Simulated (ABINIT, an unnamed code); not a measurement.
# RbHO (P2_1/m): G0W0 with ABINIT, start to end, part 3 of 3

Aim: the G0W0 gap of RbHO (P2_1/m) on LDA, step by step.

ABINIT 10.8.3; LDA and many-body steps on it, plane waves. Known limits of the many-body steps: not at the basis limit; no spin-orbit coupling; coarse k mesh.

So far. Step 3 (Bands along the symmetry lines): The gap is 3.002 eV, as in the run before at this level. Step 4 (Empty states on the mesh, 2×2×2 mesh, 71 bands): On this mesh the gap is 3.002 eV.

### 5. Screening, 2×2×2 mesh, 65 bands, screening to 98 eV

The RPA dielectric matrix is built and inverted for each q.

This step: RPA screening on LDA, plane waves, norm-conserving pseudopotentials.

The input, run.abi:

```
acell 3*1.0 Angstrom
rprim 
  4.172359117500 0.000000000000 0.000000000000
  0.000000000000 4.156202050000 0.000000000000
  -1.455681873500 0.000000000000 5.771725941300
ntypat 3
znucl 37 1 8
natom 6
typat 1 1 2 2 3 3
xred 
  0.173336760000 0.250000000000 0.288281310000
  0.826663240000 0.750000000000 0.711718690000
  0.477848900000 0.250000000000 0.922349690000
  0.522151100000 0.750000000000 0.077650310000
  0.329041530000 0.250000000000 0.769892590000
  0.670958470000 0.750000000000 0.230107410000
pp_dirpath "pseudos"
pseudos "Rb.upf, H.upf, O.upf"
ecut 36
ngkpt 2 2 2
nshiftk 1
shiftk 0 0 0
kptopt 1
chksymbreak 0
istwfk *1
occopt 1
irdwfk 1
optdriver 3
nband 65
ecuteps 3.6
inclvkb 2
awtr 1
symchi 1
indata_prefix "in"
outdata_prefix "out"
tmpdata_prefix "tmp"
```

On the command line:

```
OMP_NUM_THREADS=1 mpirun -n 4 abinit run.abi > log
```

Numbers of over 12 decimals in the logs are rounded to 6 here.

The log of the run:

```text
.Version 10.8.3 of ABINIT. v10.8.2 released Aug 2026.

 Symmetries : space group P2_1/m (# 11); Bravais mP (primitive monocl.)
[... echo of the input left out ...]
== DATASET  1 ==================================================================
-   mpi_nproc: 4, omp_nthreads: 1 (-1 if OMP is not activated)

--- !DatasetInfo
iteration_state: {dtset: 1, }
dimensions: {natom: 6, nkpt: 8, mband: 65, nsppol: 1, nspinor: 1, nspden: 1, mpw: 7000, }
cutoff_energies: {ecut:  36.0, pawecutdg:  -1.0, }
electrons: {nelect:   3.20000000E+01, charge:   0.00000000E+00, occopt:   1.00000000E+00, tsmear:   1.00000000E-02, }

 SCREENING: Calculation of the susceptibility and dielectric matrices

 Based on a program developped by R.W. Godby, V. Olevano, G. Onida, and L. Reining.
 Incorporated in ABINIT by V. Olevano, G.-M. Rignanese, and M. Torrent.
.Using double precision arithmetic ; gwpc =  8

[... cell and pseudopotentials left out ...]
--------------------------------------------------------------------------------

 ==== K-mesh for the wavefunctions ====
 Number of points in the irreducible wedge :     8
[... list of points left out ...]
 Together with  4 symmetry operations and time-reversal symmetry
 yields     8 points in the full Brillouin Zone.

 ==== Q-mesh for the screening function ====
 Number of points in the irreducible wedge :     8
[... list of points left out ...]
 Together with  4 symmetry operations and time-reversal symmetry
 yields     8 points in the full Brillouin Zone.

 setmesh: FFT mesh size selected  =    30x   30x   40
          total number of points  =        36000

 vcoul_init : cutoff-mode = AUXILIARY_FUNCTION
 q-points for optical limit:   1
     1)      0.000010    0.000020    0.000030

- screening: taking advantage of time-reversal symmetry
- Maximum band index for partially occupied states nbvw = 16
- Remaining bands to be divided among processors   nbcw = 49
- Number of bands treated by each node ~12

 Number of electrons calculated from density =   32.0000; Expected =   32.0000
 average of density, n =  0.047377
 r_s =    1.7144
 omega_plasma =   20.9962 [eV]

 calculating chi0 at frequencies [eV] :
  1    0.000000E+00    0.000000E+00
  2    0.000000E+00    2.099618E+01

--------------------------------------------------------------------------------
  q-point number  1        q = ( 0.000000, 0.000000, 0.000000) [r.l.u.]
--------------------------------------------------------------------------------
[... chi0 elements left out ...]
 For q-point:  0.000010 0.000020 0.000030
  dielectric constant =   2.5319
  dielectric constant without local fields =   2.8572

  Average fulfillment of the sum rule on Im[epsilon] for q-point    1 :     49.57  [%]
[... wings left out ...]
  q-point number  2        q = ( 0.500000, 0.000000, 0.000000) [r.l.u.]
--------------------------------------------------------------------------------
[... chi0 elements left out ...]
  Average fulfillment of the sum rule on Im[epsilon] for q-point    2 :     57.55  [%]

 [... 6 further q-points ...]
```

Numbers from this step:

| Property | Result |
| --- | --- |
| ε∞ with local fields, on this mesh, along the program's q direction | 2.532 |
| the same without local fields | 2.857 |
| plasma frequency | 21.00 eV |
| plane waves in the screening matrix | 227 |

Local fields lower ε∞ by 11 %. On a Γ-centred mesh this coarse the value itself is usually too large, while a short band sum pulls it down.

### 6. Self-energy, 2×2×2 mesh, 65 bands, screening to 98 eV

The self-energy is evaluated for the states that the input lists, and the levels follow from it, in one-shot runs by the linearised quasiparticle equation.

This step: G0W0 on LDA, plane waves, norm-conserving pseudopotentials.

Changes to run.abi since step 5:

```diff
@@ -27,8 +27,17 @@
 irdwfk 1
-optdriver 3
+optdriver 4
 nband 65
+gwcalctyp 0
+ecutsigx 36
+symsigma 1
+nkptgw 2
+kptgw 
+  0.0000000000 0.0000000000 0.5000000000
+  0.0000000000 0.0000000000 0.0000000000
+bdgw 
+  15 18
+  15 18
 ecuteps 3.6
-inclvkb 2
-awtr 1
-symchi 1
+irdscr 1
+ppmodel 1
 indata_prefix "in"
```

The log of the run:

```text
.Version 10.8.3 of ABINIT. v10.8.2 released Aug 2026.

 Symmetries : space group P2_1/m (# 11); Bravais mP (primitive monocl.)
[... echo of the input left out ...]
== DATASET  1 ==================================================================
-   mpi_nproc: 4, omp_nthreads: 1 (-1 if OMP is not activated)

--- !DatasetInfo
iteration_state: {dtset: 1, }
dimensions: {natom: 6, nkpt: 8, mband: 65, nsppol: 1, nspinor: 1, nspden: 1, mpw: 7000, }
cutoff_energies: {ecut:  36.0, pawecutdg:  -1.0, }
electrons: {nelect:   3.20000000E+01, charge:   0.00000000E+00, occopt:   1.00000000E+00, tsmear:   1.00000000E-02, }

 SIGMA: Calculation of the GW corrections

 Based on a program developped by R.W. Godby, V. Olevano, G. Onida, and L. Reining.
 Incorporated in ABINIT by V. Olevano, G.-M. Rignanese, and M. Torrent.
.Using double precision arithmetic ; gwpc =  8

[... cell and pseudopotentials left out ...]
--------------------------------------------------------------------------------

 ==== K-mesh for the wavefunctions ====
 Number of points in the irreducible wedge :     8
[... list of points left out ...]
 Together with  4 symmetry operations and time-reversal symmetry
 yields     8 points in the full Brillouin Zone.

 ==== Q-mesh for screening function ====
 Number of points in the irreducible wedge :     8
[... list of points left out ...]
 Together with  4 symmetry operations and time-reversal symmetry
 yields     8 points in the full Brillouin Zone.

 vcoul_init : cutoff-mode = AUXILIARY_FUNCTION
 q-points for optical limit:   1
     1)      0.000010    0.000020    0.000030
 setmesh: FFT mesh size selected  =    45x   48x   64
          total number of points  =       138240

 Number of electrons calculated from density =   32.0000; Expected =   32.0000
 average of density, n =  0.047377
 r_s =    1.7144
 omega_plasma =   20.9962 [eV]

 === KS Band Gaps ===
  >>>> For spin  1
   Minimum direct gap =   3.0625 [eV], located at k-point      :   0.0000  0.0000  0.0000
   Fundamental gap    =   3.0020 [eV], Top of valence bands at :   0.0000  0.0000  0.5000
                                       Bottom of conduction at :   0.0000  0.0000  0.0000
 SIGMA fundamental parameters:
 PLASMON POLE MODEL  1
 number of plane-waves for SigmaX                 6961
 number of plane-waves for SigmaC and W            227
 number of plane-waves for wavefunctions          6961
 number of bands                                    65
 number of independent spin polarizations            1
 number of spinorial components                      1
 number of k-points in IBZ                           8
 number of q-points in IBZ                           8
 number of symmetry operations                       4
 number of k-points in BZ                            8
 number of q-points in BZ                            8
 number of frequencies for dSigma/dE                 9
 frequency step for dSigma/dE [eV]                0.25
 number of omega for Sigma on real axis              0
 max omega for Sigma on real axis  [eV]           0.00
 zcut for avoiding poles [eV]                     0.10

 EPSILON^-1 parameters (SCR file):
 dimension of the eps^-1 matrix on file            227
 dimension of the eps^-1 matrix used               227
 number of plane-waves for wavefunctions          6961
 number of bands                                    65
 number of q-points in IBZ                           8
 number of frequencies                               2
 number of real frequencies                          1
 number of imag frequencies                          1

 matrix elements of self-energy operator (all in [eV])

 Perturbative Calculation

--- !SelfEnergy_ee
iteration_state: {dtset: 1, }
kpoint     : [   0.000,    0.000,    0.500, ]
spin       : 1
KS_gap     :    4.617
QP_gap     :    7.374
Delta_QP_KS:    2.757
data: !SigmaeeData |
     Band     E0 <VxcDFT>   SigX SigC(E0)      Z dSigC/dE  Sig(E)    E-E0       E
       15  -0.578 -18.068 -23.570   4.423   0.791  -0.264 -18.922  -0.854  -1.432
       16  -0.263 -18.622 -24.108   4.490   0.791  -0.264 -19.409  -0.787  -1.050
       17   4.354 -10.428  -5.469  -2.673   0.862  -0.161  -8.458   1.970   6.324
       18   4.969  -9.196  -4.462  -2.668   0.870  -0.149  -7.398   1.798   6.767

--- !SelfEnergy_ee
iteration_state: {dtset: 1, }
kpoint     : [   0.000,    0.000,    0.000, ]
spin       : 1
KS_gap     :    3.063
QP_gap     :    5.584
Delta_QP_KS:    2.522
data: !SigmaeeData |
     Band     E0 <VxcDFT>   SigX SigC(E0)      Z dSigC/dE  Sig(E)    E-E0       E
       15  -0.412 -18.370 -23.854   4.433   0.792  -0.263 -19.203  -0.833  -1.246
       16  -0.323 -18.542 -24.059   4.510   0.790  -0.266 -19.337  -0.796  -1.119
       17   2.739  -9.012  -4.345  -2.689   0.872  -0.146  -7.286   1.726   4.465
       18   4.797  -8.030  -3.254  -2.622   0.878  -0.138  -6.138   1.892   6.689

== END DATASET(S) ==============================================================
================================================================================

 -outvars: echo values of variables after computation  --------
           etotal      0.0000000000E+00
            nband          65
             nkpt           8
          spgroup          11
 [... the other variables as echoed above ...]

 Calculation completed.
```

This step gave:

```
G0W0 gap on the points computed              : 5.515 eV
starting gap on the mesh                     : 3.002 eV
k of the valence top                         : 0, 0, 0.5
k of the conduction bottom                   : 0, 0, 0
Z at the valence top                         : 0.791
Z at the conduction bottom                   : 0.872
least direct G0W0 gap on the computed points : 5.584 eV
```

The gap on the mesh goes from 3.00 eV to 5.51 eV, a correction of +2.51 eV.

Limits: finite bands, cutoff and mesh; no spin-orbit coupling; coarse k mesh. v1 is the top filled band, c1 the lowest empty one. The levels before and after the correction (eV, zero at the valence-band top of each column):

```csv
,conduction bottom,valence top
Kohn-Sham,3.00,0.00
G0W0,5.51,0.00
```

```csv
,level,energy (eV)
Kohn-Sham,(0 0 0.5) v2,-0.315
Kohn-Sham,(0 0 0.5) v1,0.000
Kohn-Sham,(0 0 0.5) c1,4.617
Kohn-Sham,(0 0 0.5) c2,5.231
Kohn-Sham,Γ v2,-0.150
Kohn-Sham,Γ v1,-0.060
Kohn-Sham,Γ c1,3.002
Kohn-Sham,Γ c2,5.060
G0W0,(0 0 0.5) v2,-0.382
G0W0,(0 0 0.5) v1,0.000
G0W0,(0 0 0.5) c1,7.374
G0W0,(0 0 0.5) c2,7.817
G0W0,Γ v2,-0.196
G0W0,Γ v1,-0.069
G0W0,Γ c1,5.515
G0W0,Γ c2,7.739
```

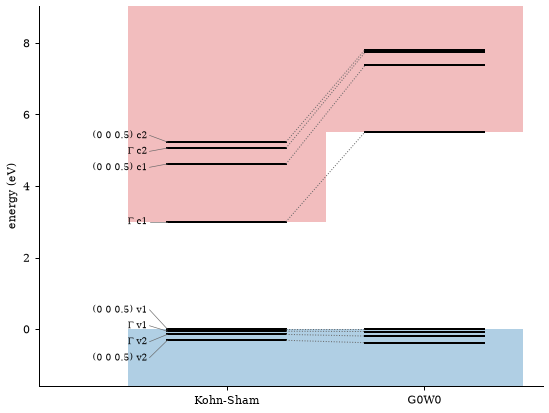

Levels before and after the correction. Shaded: valence and conduction bands.

### 8. What came out

```
LDA gap              : 3.00 eV, indirect
G0W0 gap on the mesh : 5.51 eV
GW settings          : 2×2×2 mesh, 65 bands, screening to 98 eV, Godby-Needs plasmon pole
known limits         : not at the basis limit; no spin-orbit coupling; coarse k mesh
```

**Reading.** G0W0 moves the gap on the mesh from 3.00 eV to 5.51 eV (+2.51 eV), with Z of 0.79 and 0.87 at the edges. Local fields lower the RPA ε∞ on this mesh from 2.86 to 2.53; a Γ-centred mesh this coarse tends to raise both, most where the direct gap is narrow, while a short band sum lowers them. Only 2 of the mesh's irreducible points were corrected, so a valley elsewhere could overtake. The dearest step here is «ground state». Bands and cutoff are finite, so the gap is not at the basis limit. The miss can reach some tenths of an eV and take either sign; the mesh is an error of its own. In the G0W0 run levels were corrected at 2 k points alone, so a gap called «on the mesh» is the least over those, and an edge elsewhere would be missed. The 2×2×2 mesh is coarse for this cell, which bears on the long-range parts of exchange and screening. The many-body steps are scalar-relativistic: spin-orbit coupling is not in them.

[Paths, hosts, dates, memory and timing lines, banners, echoed tables and standing remarks are left out of the program output.]

[Logs are printed without paths, hosts, clocks, repeated set-up lines and the standing remarks that a program may print on its own settings, such as how far it seeks lower states.]

[Runs of the session that timed out or met a known fault of the program may be left out.]

[Hosts, paths, dates, database ids (printed as entryN), source tags and the programs' standing remarks are cut or masked in the printed files.]

[G0W0 gaps are taken among the corrected bands and points alone; a level outside them can change the order at an edge.]

[Where the unnamed code stands beside ABINIT at settings called matched, ABINIT's density can come from a denser mesh and the files from another edition; pairs whose starting gaps differed by over 0.03 eV were left out, so agreement reads better than it is.]
